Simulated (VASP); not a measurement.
# BaTiO3 with PBEsol: from relaxation to properties, part 3 of 9

How well does PBEsol reproduce what experiment finds for BaTiO3? The cell is relaxed first, and properties follow on it. The start is a cell from a database of measured crystal structures.

VASP 6.6.1, plane waves and PAW; the level of theory is named at each step.

So far, gap on the k-mesh (eV): step 2 (relaxing cell and atoms (PBEsol)) 1.76. The relaxed cell has a = 3.968, c = 4.068 Å (conventional setting).

The database entry behind the starting cell differs from later determinations by our own check (c/a about 0.6 % short), so it need not match the best structure at ambient conditions.

### Step 5. Density of states (PBEsol)

Level of this step: PBEsol; plane waves and PAW (Ba_sv, Ti_sv, O) (VASP).

A density of states needs more k-points than a total energy; ISMEAR = -5 takes tetrahedra, and LORBIT projects the states on the PAW spheres. The mesh is finer than in the run before.

INCAR

```
SYSTEM = BaTiO3
PREC = Accurate
ENCUT = 520
EDIFF = 1E-06
NELM = 100
ISMEAR = -5
SIGMA = 0.05
LREAL = .FALSE.
ALGO = Normal
GGA = PS
NBANDS = 35
LORBIT = 11
LWAVE = .FALSE.
LCHARG = .FALSE.
KPAR = 4
NEDOS = 2001
```

POSCAR

```
BaTiO3
1.0
    3.9682067146      0.0000000000      0.0000000000
    0.0000000000      3.9682067146      0.0000000000
    0.0000000000      0.0000000000      4.0683841464
Ba Ti O
1 1 3
Direct
    0.0000000000      0.0000000000      0.9984746544
    0.5000000000      0.5000000000      0.4817189877
    0.5000000000      0.5000000000      0.0291996138
    0.5000000000      0.0000000000      0.5168033721
    0.0000000000      0.5000000000      0.5168033721
```

KPOINTS

```
Automatic mesh
0
Gamma
8 8 8
0 0 0
```

PAW data sets: Ba_sv, Ti_sv and O (PBE family, release 64).

Started as:

```sh
mpirun -np 4 vasp_std
```

Output:

```text
[... set-up lines as in an earlier step ...]
 entering main loop
       N       E                     dE             d eps       ncg     rms          rms(c)
DAV:   1     0.397589520531E+03    0.39759E+03   -0.19947E+04  5258   0.124E+03
DAV:   2    -0.102179005934E+02   -0.40781E+03   -0.38002E+03  5631   0.353E+02
DAV:   3    -0.501956647213E+02   -0.39978E+02   -0.39334E+02  7408   0.110E+02
DAV:   4    -0.520301241074E+02   -0.18345E+01   -0.18259E+01  7521   0.193E+01
DAV:   5    -0.520703481789E+02   -0.40224E-01   -0.40204E-01  6908   0.250E+00    0.233E+01
DAV:   6    -0.425824428989E+02    0.94879E+01   -0.28010E+01  6709   0.531E+01    0.101E+01
DAV:   7    -0.421743592940E+02    0.40808E+00   -0.58500E+00  6049   0.182E+01    0.724E+00
DAV:   8    -0.420072592244E+02    0.16710E+00   -0.81959E-01  6381   0.804E+00    0.246E+00
DAV:   9    -0.420541565273E+02   -0.46897E-01   -0.17773E-01  7216   0.256E+00    0.212E+00
DAV:  10    -0.420092349657E+02    0.44922E-01   -0.27684E-01  5758   0.477E+00    0.627E-01
DAV:  11    -0.420014031297E+02    0.78318E-02   -0.25789E-02  6128   0.152E+00    0.127E-01
DAV:  12    -0.420014901339E+02   -0.87004E-04   -0.94969E-04  6419   0.216E-01    0.400E-02
DAV:  13    -0.420014989035E+02   -0.87696E-05   -0.70994E-05  6445   0.604E-02    0.158E-02
DAV:  14    -0.420014951681E+02    0.37354E-05   -0.13211E-05  7512   0.247E-02    0.888E-03
DAV:  15    -0.420014946240E+02    0.54414E-06   -0.26986E-06  5630   0.109E-02
   1 F= -.42001495E+02 E0= -.42001495E+02  d E =0.000000E+00
```

Elapsed: 36 s, on 4 MPI ranks of Intel Xeon Platinum 8259CL at 2.50GHz (Skylake/Cascade Lake), shared host; peak memory 1.1 GiB; 2.3 min of CPU time.

From OUTCAR (step 5):

```text
   k-points           NKPTS =     75   k-points in BZ     NKDIM =     75   number of bands    NBANDS=     35

   NELECT =      40.0000    total number of electrons

 E-fermi :   3.8283

 k-point     1 :       0.0000    0.0000    0.0000
  band No.  band energies     occupation
    ...
     16       2.3403      2.00000
     17       2.5458      2.00000
     18       3.2645      2.00000
     19       3.3795      2.00000
     20       3.3795      2.00000
     21       5.5729      0.00000
     22       5.9758      0.00000
     23       5.9758      0.00000
     24       7.9526      0.00000
     25       8.0651      0.00000
    ...

  Total       -0.0329559     -0.0329559     -0.0207949      0.0000000      0.0000000      0.0000000
  in kB       -0.8242021     -0.8242021     -0.5200646      0.0000000      0.0000000      0.0000000
  external PRESSURE =      -0.7228229 kB  Pullay stress =       0.0000000 kB

 POSITION                                       TOTAL-FORCE (eV/Angst)
 -----------------------------------------------------------------------------------
      0.00000      0.00000      4.06218         0.000000     -0.000000     -0.003468
      1.98410      1.98410      1.95982         0.000000      0.000000      0.002847
      1.98410      1.98410      0.11880         0.000000     -0.000000      0.004748
      1.98410      0.00000      2.10255         0.000000     -0.000000     -0.002064
      0.00000      1.98410      2.10255        -0.000000     -0.000000     -0.002064
 -----------------------------------------------------------------------------------
    total drift:                                0.000000      0.000000     -0.000112

  FREE ENERGIE OF THE ION-ELECTRON SYSTEM (eV)
  ---------------------------------------------------
  free  energy   TOTEN  =       -42.0014946240 eV

  energy  without entropy=      -42.0014946240  energy(sigma->0) =      -42.00149462

[... 7 parts as in an earlier step ...]

[... 9 further parts left out ...]
```

This step gave:

* irreducible k-points: 75
* Fermi energy: 3.828 eV
* pressure: -0.07228 GPa
* gap on the k-mesh: 1.762 eV

The density of states has structure finer than the step of the table below, so its rows give means over 1 eV, whole bins alone (the curve runs from -12.0 to 6.97 eV). Peaks (eV: height): total -10.0: 12.1, -9.8: 10.4, -2.9: 8.67, -2.6: 9.57; O p -2.9: 4.50, -2.6: 4.57, -1.1: 5.00, -0.8: 4.34; Ti d -2.6: 1.13, 3.6: 5.48, 4.7: 1.37; Ba p -10.0: 10.4, -9.8: 9.20; Ba d -2.9: 0.274.

States under -12.0 eV and over 7.0 eV are left out. Density of states against energy, zero at the valence-band top; means over each step; 7 of 8 lines; values in states/eV/cell:

| energy (eV) | total | O p | Ti d | Ba p | Ba d | Ti p | Ti s |
| --- | --- | --- | --- | --- | --- | --- | --- |
| -11 | 0.324 | 0.0108 | 0.00207 | 0.259 | 2.5e-4 | 8.0e-5 | 7.2e-6 |
| -10 | 5.69 | 0.0925 | 0.0169 | 4.88 | 0.00269 | 0.00300 | 9.5e-4 |
| -9 | 0 | 0 | 0 | 0 | 0 | 0 | 0 |
| -8 | 0 | 0 | 0 | 0 | 0 | 0 | 0 |
| -7 | 0 | 0 | 0 | 0 | 0 | 0 | 0 |
| -6 | 0 | 0 | 0 | 0 | 0 | 0 | 0 |
| -5 | 0.00845 | 0.00439 | 2.8e-4 | 0 | 2.7e-5 | 4.8e-5 | 0.00127 |
| -4 | 3.13 | 1.55 | 0.545 | 0.0260 | 0.0339 | 0.0455 | 0.122 |
| -3 | 5.75 | 2.91 | 0.697 | 0.212 | 0.133 | 0.174 | 0.0277 |
| -2 | 3.08 | 1.72 | 0.249 | 0.0841 | 0.0668 | 0.0568 | 0.0194 |
| -1 | 5.35 | 3.55 | 0.141 | 0.113 | 0.0790 | 0.0371 | 0.00766 |
| 0 | 0.711 | 0.517 | 0.00292 | 0.00387 | 0.00822 | 8.3e-4 | 2.0e-5 |
| 1 | 0 | 0 | 0 | 0 | 0 | 0 | 0 |
| 2 | 0.539 | 0.0404 | 0.402 | 2.6e-4 | 0.00856 | 8.0e-4 | 1.7e-4 |
| 3 | 3.05 | 0.369 | 2.25 | 0.00360 | 0.0367 | 0.00362 | 0.00123 |
| 4 | 2.64 | 0.332 | 2.00 | 0.00635 | 0.0330 | 0.00460 | 9.8e-4 |
| 5 | 1.51 | 0.135 | 1.07 | 6.8e-4 | 0.0610 | 0.0230 | 0.0139 |
| 6 | 1.76 | 0.238 | 0.811 | 0.00308 | 0.290 | 0.0289 | 0.0155 |

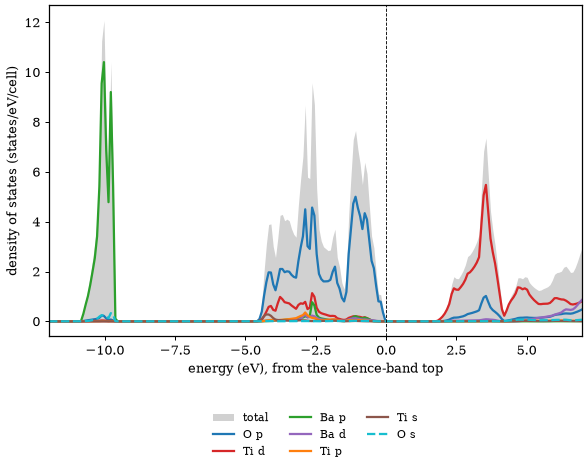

Density of states, plotted against energy.

The gap on this mesh is 1.76 eV. In the top eV of the valence band the largest shares in the PAW spheres are O p 69 %. The rest lies in smaller channels or between the spheres.

(Continued in part 4 of 9.)

[Lines on the potential files, build, host, timing and source positions are cut from VASP's logs without a mark.]

[Logs are printed without paths, hosts, clocks, repeated set-up lines and the standing remarks that a program may print on its own settings, such as how far it seeks lower states.]

[Hosts, paths, dates, database ids (printed as entryN), source tags and the programs' standing remarks are cut or masked in the printed files.]

[A measured line is paired with the nearest computed mode of its activity, which favours agreement.]

[In band tables of VASP the shares of atoms and orbitals are scaled to a sum of 1 inside the atoms' spheres.]
